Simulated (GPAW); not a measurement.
# Band structure of CuI

CuI in the tetragonal space group P4/nmm, with a = 4.090 Å and c = 6.551 Å. These bands were taken from an LDA calculation by GPAW (a plane-wave cutoff of 600 eV). Dots are the computed points. Zero is the top of the valence band.

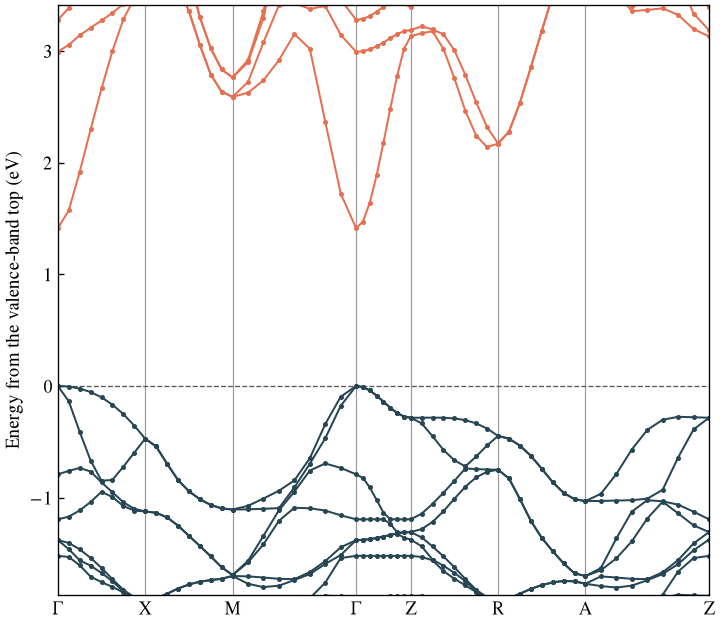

**Where on the path is the highest filled state?** At Γ.

**Where does the lowest empty state lie?** At Γ.

**Is the gap on this path direct, and how large is it?** Direct, 1.41 eV.

Gaps from LDA tend to fall short of measured ones, often by a third or more. Spin–orbit coupling is left out; with I in the crystal it would split and shift some of these bands, gaps included. CuI normally takes another structure (F4̄3m).

Measured cost of this study's runs, whether or not they are used above (GPAW, LDA, CuI, 4 atoms, cutoff 600 eV), all on 4 MPI ranks of Arm Neoverse V1, shared host:

| run | k-mesh | wall time |
| --- | --- | --- |
| SCF | 6×6×4 | 16 s |
| bands | – | 34 s |

Each time is that of one step. Some steps read the files of earlier runs, which need not all be listed here.
